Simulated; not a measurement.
# Ti6O11: a trial structure relaxed

Aim: relax Ti6O11 from this start, structure listed in a database for this formula (P-1, No. 2), and see where it ends.

Method: DFT PBE, scalar-relativistic, plane waves, PAW.

### Step 1. The structure to begin with

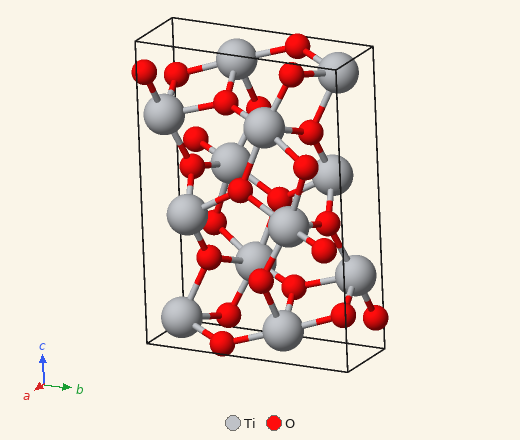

Start, viewed slightly off an axis; titanium light grey, oxygen red.

Structure file:

```cif
data_structure
_symmetry_space_group_name_H-M 'P-1'
_symmetry_Int_Tables_number 2
_cell_length_a 5.5644
_cell_length_b 7.1280
_cell_length_c 9.7357
_cell_angle_alpha 89.909
_cell_angle_beta 79.470
_cell_angle_gamma 71.505
_cell_volume 359.38
loop_
_atom_site_label
_atom_site_type_symbol
_atom_site_symmetry_multiplicity
_atom_site_Wyckoff_symbol
_atom_site_fract_x
_atom_site_fract_y
_atom_site_fract_z
_atom_site_occupancy
Ti1 Ti 2 i 0.23173 0.35906 0.91455 1
Ti2 Ti 2 i 0.22551 0.86302 0.91773 1
Ti3 Ti 2 i 0.69010 0.57053 0.74407 1
Ti4 Ti 2 i 0.69146 0.07275 0.74067 1
Ti5 Ti 2 i 0.18664 0.30301 0.56184 1
Ti6 Ti 2 i 0.17575 0.80561 0.56890 1
O1 O 2 i 0.09816 0.64083 0.97399 1
O2 O 2 i 0.59533 0.69973 0.92423 1
O3 O 2 i 0.87653 0.01613 0.88966 1
O4 O 2 i 0.35997 0.07911 0.84719 1
O5 O 2 i 0.56306 0.35926 0.79669 1
O6 O 2 i 0.05473 0.42650 0.74274 1
O7 O 2 i 0.34302 0.73681 0.71705 1
O8 O 2 i 0.81515 0.79515 0.64378 1
O9 O 2 i 0.47136 0.82818 0.43442 1
O10 O 2 i 0.01417 0.09712 0.60813 1
O11 O 2 i 0.78856 0.45734 0.53351 1
```

### Step 2. Quick check of gap, pressure and forces

input.yaml reads:

```yaml
crystal:
  lattice:
    - [5.5643515704, 0.0, 0.0]
    - [2.2611479389, 6.7598678749, 0.0]
    - [1.7792071214, -0.5788960009, 9.5542442264]
  atoms:
    - { symbol: Ti, position: [0.2317328, 0.3590619, 0.91454755], spin: 1.0 }
    - { symbol: Ti, position: [0.7682672, 0.6409381, 0.08545245], spin: 1.0 }
    - { symbol: Ti, position: [0.22551, 0.86302483, 0.91773382], spin: 1.0 }
    - { symbol: Ti, position: [0.77449, 0.13697517, 0.08226618], spin: 1.0 }
    - { symbol: Ti, position: [0.69010351, 0.57052612, 0.74406694], spin: 1.0 }
    - { symbol: Ti, position: [0.30989649, 0.42947388, 0.25593306], spin: 1.0 }
    - { symbol: Ti, position: [0.69145781, 0.07275302, 0.74067434], spin: 1.0 }
    - { symbol: Ti, position: [0.30854219, 0.92724698, 0.25932566], spin: 1.0 }
    - { symbol: Ti, position: [0.18663719, 0.30301126, 0.56183984], spin: 1.0 }
    - { symbol: Ti, position: [0.81336281, 0.69698874, 0.43816016], spin: 1.0 }
    - { symbol: Ti, position: [0.17574556, 0.80560954, 0.56890226], spin: 1.0 }
    - { symbol: Ti, position: [0.82425444, 0.19439046, 0.43109774], spin: 1.0 }
    - { symbol: O, position: [0.09816279, 0.64082848, 0.9739887] }
    - { symbol: O, position: [0.90183721, 0.35917152, 0.0260113] }
    - { symbol: O, position: [0.59533409, 0.69973345, 0.92422876] }
    - { symbol: O, position: [0.40466591, 0.30026655, 0.07577124] }
    - { symbol: O, position: [0.87652509, 0.01612999, 0.88965703] }
    - { symbol: O, position: [0.12347491, 0.98387001, 0.11034297] }
    - { symbol: O, position: [0.35996584, 0.07910578, 0.84719444] }
    - { symbol: O, position: [0.64003416, 0.92089422, 0.15280556] }
    - { symbol: O, position: [0.56305941, 0.35925942, 0.79668782] }
    - { symbol: O, position: [0.43694059, 0.64074058, 0.20331218] }
    - { symbol: O, position: [0.05472768, 0.42650442, 0.74273755] }
    - { symbol: O, position: [0.94527232, 0.57349558, 0.25726245] }
    - { symbol: O, position: [0.34301754, 0.73681489, 0.71705431] }
    - { symbol: O, position: [0.65698246, 0.26318511, 0.28294569] }
    - { symbol: O, position: [0.81514987, 0.79515422, 0.64378284] }
    - { symbol: O, position: [0.18485013, 0.20484578, 0.35621716] }
    - { symbol: O, position: [0.47135757, 0.82818006, 0.43441655] }
    - { symbol: O, position: [0.0141749, 0.0971183, 0.60812736] }
    - { symbol: O, position: [0.52864243, 0.17181994, 0.56558345] }
    - { symbol: O, position: [0.78856034, 0.45734177, 0.53351257] }
    - { symbol: O, position: [0.21143966, 0.54265823, 0.46648743] }
    - { symbol: O, position: [0.9858251, 0.9028817, 0.39187264] }
basis:
  ecutwfc: 420
kpoints:
  mp_grid: { grid: [4, 4, 2] }
hamiltonian:
  xc: pbe
scf:
  occupations: { method: gaussian, width: 0.1 }
  lower_state_search: "off"
output:
  forces: true
  stress: true
  eigenvalues: true
  populations: true
magnetization:
  spin_polarized: true
```

On the command line:

```bash
$ dft run input.yaml --threads 8 --pin off --max-ram 20480MiB --backend cpu --events-out ev --progress --plain --runs-dir out
```

The log of the run:

```text
Warning: RAYON_NUM_THREADS=8 ignored (pool sized by the plan → 8); use --threads N
Engine: dft, aarch64-unknown-linux-gnu
Pseudopotentials: kind: paw
Pseudopotential: Ti, paw, valence charge 12, recommended cutoff 420 eV (normal), Ti.paw
Pseudopotential: O, paw, valence charge 6, recommended cutoff 420 eV (normal), O.paw
Functional definition: PBE
  parameter kappa = 0.804
  parameter beta = 0.06672455060314922
  exchange = pbe_x(kappa = kappa, mu = beta*pi^2/3)
  correlation = pbe_c(beta = beta)
Crystal: 34 atoms, lattice volume = 359.376 Å³
Basis set: ecut = 420 eV, 7019 PW (Γ), exchange–correlation on 80×96×144 points (8 copies of the dense FFT grid, shifted against one another)
Bands: 178, of which v1, the nominal top of the filled ones, is band 138 counted from 1 (137 counted from 0)
Symmetry: 2 space group operations
Space group: P-1 (ITA 2), of the structure as read, at distance tolerance 7.1e-5 Å
Magnetic group: BNS 2.4 (UNI 4), of the structure as read, at distance tolerance 7.1e-5 Å
k-points: 20 of 32
Non-local potential: Ti, projectors of the file, l = 0: 3, l = 1: 2, l = 2: 3, l = 3: 1
Non-local potential: O, projectors of the file, l = 0: 2, l = 1: 2, l = 2: 1
PAW form: soft (Blöchl's): semilocal exchange-correlation on the pseudo side does not see the compensation charge
PAW one-centre angular grid: Ti, 590 points (default); XC on 64 Gauss nodes
PAW one-centre angular grid: O, 110 points (default); XC on 64 Gauss nodes
Initial density: superposition of atomic densities (chi_scale 0.1, normalization cell, long waves kept (reshape's long-wave potential 0.21 eV rms))
Starting moments: Σ|m| = 12 μB on 12 of 34 sites
Initial wavefunctions: pseudopotential atomic-orbital guess
Functional: x = pbe(κ = 0.804, μ = 0.2195149727645171), c = pbe(β = 0.06672455060314922)
SCF iter   1: F=—  HF=-42527.508592 eV  |F-HF|=—  |Δ(HF+E_count)|=         —  Δρ=4.89e-2 (↑4.13e-2 ↓4.89e-2)  dr2=1.95e1  dr2_m=3.87e0  M=3.945 μB ∫|m|=5.835 μB  β_m=0.30  ethr=3.10e-3  ⟨swp⟩=4.5  Hψ=26717  notcnv=0
preconditioner: auto → Kerker (q_TF=auto, 2.611 Å⁻¹)  [metal: Δε(μ)=0.013 eV  Ē_g=9.845 eV  σ=0.100 eV  W_gap=0.07  n_scr=102 (ndim 8)  ℏωp=26.3 eV  f_vac=0.000  D(μ)=15.32/eV (n_scr^D=132)]
spin=Collinear: Kerker preconditioning applied to the charge; magnetization (m = ρ↑ − ρ↓) channel mixes plain (no charge-response kernel on spin).
SCF iter   2: F=—  HF=-42527.105132 eV  |F-HF|=—  |Δ(HF+E_count)|=   4.03e-1  Δρ=3.60e-2 (↑2.74e-2 ↓3.60e-2)  dr2=6.89e0  dr2_m=1.93e0  M=3.999 μB ∫|m|=5.673 μB  β_m=0.30  ethr=3.10e-3  ⟨swp⟩=2.0  Hψ=8650  notcnv=0  defer=1042
SCF iter   3: F=—  HF=-42527.009793 eV  |F-HF|=—  |Δ(HF+E_count)|=   9.53e-2  Δρ=2.60e-2 (↑1.97e-2 ↓2.60e-2)  dr2=4.39e0  dr2_m=1.01e0  M=3.954 μB ∫|m|=5.400 μB  β_m=0.30  ethr=2.50e-3  ⟨swp⟩=2.8  Hψ=6747  notcnv=0  defer=1042
SCF iter   4: F=—  HF=-42526.808663 eV  |F-HF|=—  |Δ(HF+E_count)|=   2.01e-1  Δρ=1.51e-2 (↑1.51e-2 ↓1.42e-2)  dr2=7.32e-1  dr2_m=5.66e-1  M=3.953 μB ∫|m|=5.170 μB  β_m=0.30  ethr=1.59e-3  ⟨swp⟩=2.5  Hψ=10711  notcnv=0  defer=1030
SCF iter   5: F=—  HF=-42526.865516 eV  |F-HF|=—  |Δ(HF+E_count)|=   5.69e-2  Δρ=1.21e-2 (↑1.21e-2 ↓9.08e-3)  dr2=2.48e-1  dr2_m=3.24e-1  M=3.910 μB ∫|m|=4.978 μB  β_m=0.30  ethr=2.65e-4  ⟨swp⟩=2.1  Hψ=7763  notcnv=0  defer=1026
SCF iter   6: F=—  HF=-42526.934557 eV  |F-HF|=—  |Δ(HF+E_count)|=   6.90e-2  Δρ=8.74e-3 (↑8.74e-3 ↓7.01e-3)  dr2=1.14e-1  dr2_m=1.83e-1  M=3.846 μB ∫|m|=4.823 μB  β_m=0.30  ethr=8.98e-5  ⟨swp⟩=2.5  Hψ=9117  notcnv=0  defer=1026
SCF iter   7: F=—  HF=-42526.995412 eV  |F-HF|=—  |Δ(HF+E_count)|=   6.09e-2  Δρ=5.92e-3 (↑5.87e-3 ↓5.92e-3)  dr2=4.36e-2  dr2_m=1.06e-1  M=3.784 μB ∫|m|=4.682 μB  β_m=0.30  ethr=4.12e-5  ⟨swp⟩=2.0  Hψ=9031  notcnv=0  defer=1025
SCF iter   8: F=—  HF=-42527.021903 eV  |F-HF|=—  |Δ(HF+E_count)|=   2.65e-2  Δρ=4.73e-3 (↑4.22e-3 ↓4.73e-3)  dr2=1.13e-2  dr2_m=6.38e-2  M=3.733 μB ∫|m|=4.565 μB  β_m=0.30  ethr=1.58e-5  ⟨swp⟩=2.3  Hψ=8723  notcnv=0  defer=1026
Mixer restart at iter 8: flushing history
spin-set hold released at iteration 8 (site moments contracting): the magnetisation degrees of freedom join the quasi-Newton model from the next iteration; the mixer history was flushed
SCF iter   9: F=—  HF=-42527.033572 eV  |F-HF|=—  |Δ(HF+E_count)|=   1.17e-2  Δρ=3.64e-3 (↑3.53e-3 ↓3.64e-3)  dr2=7.35e-3  dr2_m=4.10e-2  M=3.670 μB ∫|m|=4.449 μB  β_m=0.62  ethr=4.11e-6  ⟨swp⟩=1.6  Hψ=7472  notcnv=0  defer=1024
[... 10 lines left out ...]
SCF iter  20: F=—  HF=-42527.067153 eV  |F-HF|=—  |Δ(HF+E_count)|=   1.01e-6  Δρ=3.78e-5 (↑3.78e-5 ↓1.79e-5)  dr2=1.84e-5  dr2_m=8.86e-7  M=2.471 μB ∫|m|=2.828 μB  β_m=0.63  ethr=5.91e-9  ⟨swp⟩=2.0  Hψ=8962  notcnv=0  defer=943
SCF iter  21: F=—  HF=-42527.067152 eV  |F-HF|=—  |Δ(HF+E_count)|=   7.78e-7  Δρ=8.79e-6 (↑8.79e-6 ↓8.13e-6)  dr2=9.05e-7  dr2_m=1.31e-7  M=2.466 μB ∫|m|=2.822 μB  β_m=0.71  ethr=5.91e-9  ⟨swp⟩=2.0  Hψ=9393  notcnv=0  defer=943
SCF iter  22: F=—  HF=-42527.067152 eV  |F-HF|=—  |Δ(HF+E_count)|=   1.31e-7  Δρ=7.45e-6 (↑7.45e-6 ↓4.51e-6)  dr2=4.47e-7  dr2_m=6.49e-8  M=2.467 μB ∫|m|=2.823 μB  β_m=0.75  ethr=3.28e-10  ⟨swp⟩=2.0  Hψ=10261  notcnv=0  defer=943
SCF iter  23: F=—  HF=-42527.067152 eV  |F-HF|=—  |Δ(HF+E_count)|=   6.94e-8  Δρ=5.72e-6 (↑5.72e-6 ↓3.36e-6)  dr2=6.30e-7  dr2_m=1.39e-8  M=2.467 μB ∫|m|=2.822 μB  β_m=0.62  ethr=1.62e-10  ⟨swp⟩=2.0  Hψ=9792  notcnv=0  defer=943
SCF iter  24: F=—  HF=-42527.067152 eV  |F-HF|=—  |Δ(HF+E_count)|=   1.92e-8  Δρ=4.40e-6 (↑4.40e-6 ↓3.04e-6)  dr2=2.17e-7  dr2_m=2.39e-8  M=2.466 μB ∫|m|=2.821 μB  β_m=0.61  ethr=1.62e-10  ⟨swp⟩=2.0  Hψ=9024  notcnv=0  defer=943
iter 25 did not close the SCF: its close was put off for a magnetic moment that had not settled (scf_convergence_deferred on its scf_iter line)
SCF iter  25: F=-42527.067152 eV  HF=-42527.067152 eV  |F-HF|=2.10e-8  |Δ(HF+E_count)|=   1.26e-8  Δρ=1.80e-6 (↑1.80e-6 ↓1.64e-6)  dr2=3.07e-8  dr2_m=4.36e-9  M=2.466 μB ∫|m|=2.821 μB  β_m=0.53  ethr=3.62e-11  ⟨swp⟩=9.3  Hψ=25844  notcnv=0
iter 26 did not close the SCF: its close was put off for a magnetic moment that had not settled (scf_convergence_deferred on its scf_iter line)
SCF iter  26: F=-42527.067152 eV  HF=-42527.067152 eV  |F-HF|=9.12e-9  |Δ(HF+E_count)|=   1.13e-9  Δρ=1.11e-6 (↑1.11e-6 ↓8.86e-7)  dr2=1.33e-8  dr2_m=1.73e-9  M=2.466 μB ∫|m|=2.821 μB  β_m=0.51  ethr=1.11e-11  ⟨swp⟩=1.1  Hψ=16521  notcnv=0
SCF iter  27: F=-42527.067152 eV  HF=-42527.067152 eV  |F-HF|=4.95e-10  |Δ(HF+E_count)|=   2.77e-9  Δρ=3.21e-7 (↑3.21e-7 ↓2.85e-7)  dr2=1.03e-9  dr2_m=1.61e-10  M=2.465 μB ∫|m|=2.820 μB  ethr=4.80e-12  ⟨swp⟩=1.0  Hψ=17707  notcnv=0
SCF 1 converged in 27 iterations: F = -42527.067152 eV  dr2 = 1.03e-9
SCF converged after 27 iterations
Magnetization: 2.4652 μB (139.2326 up, 136.7674 down)
Absolute magnetization: 2.8221 μB (∫|ρ↑−ρ↓|, with the PAW one-centre terms)
Spin contamination: 0.0247 ħ² per cell (⟨S²⟩ above its minimum at these occupations)
Per-site moments (μB) at R_I (Å): [(0.13598931321292848, 0.806039668511485), (0.13598931321292834, 0.806039668511485), (0.3126177547122044, 0.8123212631003119), (0.3126177547122044, 0.8123212631003119), (0.10520732494288745, 0.7784954557132481), (0.10520732494288747, 0.7784954557132483), (0.172636107265961, 0.7834838881302312), (0.17263610726596093, 0.7834838881302313), (0.05174587190579021, 0.7598908987735593), (0.0517458719057902, 0.7598908987735591), (0.09091093785627648, 0.7590534639289752), (0.09091093785627648, 0.759053463928975), (-0.011910499229816213, 0.806039668511485), (-0.011910499229816185, 0.806039668511485), (-0.005777459926231213, 0.7784954557132481), (-0.0057774599262312475, 0.7784954557132483), (-0.011168206613335946, 0.7834838881302312), (-0.011168206613336007, 0.7834838881302313), (-0.0098250302404472, 0.7964392866203753), (-0.009825030240447188, 0.7964392866203757), (-0.007819846006637038, 0.7794554197825468), (-0.007819846006637026, 0.7794554197825468), (-0.005296205737109564, 0.7758769046833851), (-0.005296205737109552, 0.7758769046833853), (-0.0052517051789979325, 0.7590534639289752), (-0.005251705178997897, 0.759053463928975), (-0.004808474475582836, 0.8375929422677408), (-0.004808474475582877, 0.8375929422677413), (-0.003972418176952814, 0.7598908987735591), (-0.0022741261947590435, 0.8212291162727673), (-0.003972418176952763, 0.7598908987735593), (-0.00024170448345052031, 0.8142596555188434), (-0.00024170448345057737, 0.8142596555188436), (-0.0022741261947590175, 0.8212291162727672)]
Free energy (F): -42527.067152 eV
Harris-Foulkes:  -42527.067152 eV  (|F-HF|=4.95e-10)
Internal energy: -42526.988990 eV  (E = F + TS)
E sigma→0 (E₀):  -42527.028071 eV
Entropy (-TS):   -0.078162 eV (-2.299 meV/atom)
Fermi energy:    11.716919 eV
--- Per-component energies (eV) ---
  E_band       = -2245.040202
  E_kinetic    = 7135.332194
  E_local      = -17939.057090  (includes V_loc(G=0)·N_el)
  E_nonlocal   = 1102.829812
  E_hartree    = 6903.797754
  E_xc         = -2807.608093
  E_vxc        = -3554.517518  (∫ρ·V_xc dr)
  E_paw        = -16025.509930  (= ΣΔE_a)
  E_vpaw       = -2797.277722  (= ΣTr[D̂ρ^β])
  E_aug_tail   = 0.055742  (compensation charges beyond the density's cutoff)
  E_ewald      = -20896.829379
  E_smearing   = -0.078162  (= −TS)
  E_closure    = 0.000000  (closes the sum)
  Σ components = -42527.067152   (vs F -42527.067152, Δ=0.00e0)
--- Forces (eV/Å), atoms counted from 1 ---
  atom   1  Ti    -0.10369697     0.07002724     0.07245493
  atom   2  Ti     0.10369697    -0.07002724    -0.07245493
  atom   3  Ti     0.01283570    -0.11136439    -0.03561336
  atom   4  Ti    -0.01283570     0.11136439     0.03561336
  atom   5  Ti     0.01345062     0.00549893    -0.03194371
  atom   6  Ti    -0.01345062    -0.00549893     0.03194371
  atom   7  Ti    -0.19518404     0.11245169     0.06345291
  atom   8  Ti     0.19518404    -0.11245169    -0.06345291
  atom   9  Ti    -0.10711230     0.13770967    -0.03010577
  atom  10  Ti     0.10711230    -0.13770967     0.03010577
  atom  11  Ti     0.07025630    -0.05388991    -0.21088642
  atom  12  Ti    -0.07025630     0.05388991     0.21088642
  atom  13  O      0.03618325     0.03429815     0.00317551
  atom  14  O     -0.03618325    -0.03429815    -0.00317551
  atom  15  O      0.01123014     0.01892642     0.06846995
  atom  16  O     -0.01123014    -0.01892642    -0.06846995
  atom  17  O      0.01224310    -0.02094835    -0.03142412
  atom  18  O     -0.01224310     0.02094835     0.03142412
  atom  19  O      0.09869616    -0.04335241    -0.06782873
  atom  20  O     -0.09869616     0.04335241     0.06782873
  atom  21  O      0.10854039    -0.09963357    -0.04194601
  atom  22  O     -0.10854039     0.09963357     0.04194601
  atom  23  O      0.05051750     0.00943801     0.01658643
  atom  24  O     -0.05051750    -0.00943801    -0.01658643
  atom  25  O     -0.18558861     0.07143721    -0.11369901
  atom  26  O      0.18558861    -0.07143721     0.11369901
  atom  27  O      0.09972751     0.23140149     0.13095984
  atom  28  O     -0.09972751    -0.23140149    -0.13095984
  atom  29  O     -0.11314622     0.08125571     0.09798675
  atom  30  O     -0.03191780    -0.25403915     0.08536932
  atom  31  O      0.11314622    -0.08125571    -0.09798675
  atom  32  O     -0.15754968    -0.12159195    -0.07866118
  atom  33  O      0.15754968     0.12159195     0.07866118
  atom  34  O      0.03191780     0.25403915    -0.08536932
  max |Σ_I F_I| component: 0.00e0 eV/Å
--- Stress (GPa, compression-positive) ---
        3.477540       0.043143       0.038873
        0.043142       3.268735      -0.182742
        0.038873      -0.182742       3.273876
  P = ⅓ Tr σ = 3.3401 GPa (33.401 kbar)
--- Band table (eV; the first three rows and the last of 40) ---
  k-point 0 ↑: bands = ["-47.1327", "-47.1173", "-47.1166", "-47.1093", "-47.0713", "-47.0639", "-47.0539", "-47.0516", "-47.0158", "-47.0156", "-46.9706", "-46.9408", "-23.6810", "-23.6233", "-23.5783", "-23.5584", "-23.5482", "-23.5107", "-23.5102", "-23.4477", "-23.4377", "-23.4350", "-23.4284", "-23.4201", "-23.4088", "-23.3917", "-23.3780", "-23.3544", "-23.3469", "-23.3459", "-23.3272", "-23.3245", "-23.3221", "-23.3161", "-23.2991", "-23.2938", "-23.2787", "-23.2569", "-23.2551", "-23.2351", "-23.2263", "-23.2129", "-23.2011", "-23.1872", "-23.1717", "-23.1379", "-23.1315", "-23.1304", "-8.8909", "-8.1632", "-8.0636", "-7.9445", "-7.8023", "-7.7219", "-7.7046", "-7.6366", "-7.5982", "-7.5761", "-7.5715", "-7.4240", "-7.3977", "-7.3657", "-7.2763", "-7.2631", "-7.2476", "-7.2181", "-7.1275", "-7.1125", "-7.0112", "-6.9555", "3.9765", "4.0779", "4.3104", "4.3556", "4.4569", "4.5221", "4.5341", "4.7677", "4.8026", "4.8537", "4.8876", "4.9278", "5.0277", "5.0397", "5.0813", "5.0977", "5.1257", "5.2683", "5.2800", "5.3735", "5.5118", "5.5504", "5.6384", "5.6467", "5.6601", "5.7034", "5.7095", "5.8549", "5.9440", "6.0172", "6.0909", "6.1208", "6.3715", "6.4956", "6.6278", "6.6356", "6.7082", "6.7856", "6.7937", "6.9442", "7.0100", "7.0532", "7.1193", "7.1500", "7.2328", "7.2776", "7.2982", "7.3321", "7.3437", "7.4289", "7.5615", "7.6006", "7.7253", "7.7445", "7.7865", "7.9977", "8.1144", "8.1514", "8.1760", "8.2215", "8.3718", "8.3755", "8.4738", "8.5100", "8.5822", "8.9984", "11.4331", "11.4532", "11.6116", "11.7106", "11.7718", "11.9552", "12.0170", "12.0690", "12.1026", "12.1472", "12.1550", "12.1656", "12.2350", "12.2541", "12.3106", "12.4073", "12.4509", "12.5249", "12.5751", "12.6265", "12.6776", "12.6951", "12.7245", "12.7502", "12.8622", "12.9113", "12.9252", "12.9570", "13.0163", "13.1336", "13.2223", "13.3000", "13.4179", "13.4183", "13.5542", "13.9617", "14.2100", "14.2956", "14.4248", "14.4420", "14.6012", "14.6191"]
[... 3 lines left out ...]
--- Löwdin populations: 34 sites ---
  site symbol       q [e]    m [muB]
     0     Ti     10.6769     0.2016
     1     Ti     10.6769     0.2016
     2     Ti     10.7155     0.4667
     3     Ti     10.7155     0.4667
     4     Ti     10.6964     0.1620
     5     Ti     10.6964     0.1620
     6     Ti     10.7116     0.2620
     7     Ti     10.7116     0.2620
     8     Ti     10.7162     0.0822
     9     Ti     10.7162     0.0822
    10     Ti     10.7313     0.1421
    11     Ti     10.7313     0.1421
    12      O      6.6545    -0.0155
    13      O      6.6545    -0.0155
    14      O      6.6431    -0.0083
    15      O      6.6431    -0.0083
    16      O      6.6354    -0.0177
    17      O      6.6354    -0.0177
    18      O      6.6598    -0.0129
    19      O      6.6598    -0.0129
    20      O      6.6325    -0.0105
    21      O      6.6325    -0.0105
    22      O      6.6504    -0.0066
    23      O      6.6504    -0.0066
    24      O      6.6435    -0.0077
    25      O      6.6435    -0.0077
    26      O      6.7262    -0.0064
    27      O      6.7262    -0.0064
    28      O      6.6423    -0.0049
    29      O      6.6943    -0.0036
    30      O      6.6423    -0.0049
    31      O      6.7160    -0.0008
    32      O      6.7160    -0.0008
    33      O      6.6943    -0.0036
  spilling = 0.003290 (of n_electrons = 276.000000)
```

It took 77 s on 8 threads of Arm Neoverse V1, shared host; peak memory 3.6 GiB.

By site:

```tsv
atom	moment in the atom's sphere (μB)	Löwdin electrons
Ti1	0.14	10.68
Ti2	0.14	10.68
Ti3	0.31	10.72
Ti4	0.31	10.72
Ti5	0.11	10.70
Ti6	0.11	10.70
Ti7	0.17	10.71
Ti8	0.17	10.71
Ti9	0.05	10.72
Ti10	0.05	10.72
Ti11	0.09	10.73
Ti12	0.09	10.73
O13	-0.01	6.65
O14	-0.01	6.65
O15	-0.01	6.64
O16	-0.01	6.64
O17	-0.01	6.64
O18	-0.01	6.64
O19	-0.01	6.66
O20	-0.01	6.66
O21	-0.01	6.63
O22	-0.01	6.63
O23	-0.01	6.65
O24	-0.01	6.65
O25	-0.01	6.64
O26	-0.01	6.64
O27	0.00	6.73
O28	0.00	6.73
O29	0.00	6.64
O30	0.00	6.69
O31	0.00	6.64
O32	0.00	6.72
O33	0.00	6.72
O34	0.00	6.69
```

The Löwdin counts miss 0.91 of the 276 electrons, which the atomic orbitals do not span, so they are no charges.

The probe gives pressure 3.3 GPa, largest force 0.28 eV/Å, gap on this mesh none (metal). The gap decides the next run's mesh: 8×6×4 points.

[end of part 1 of 2]
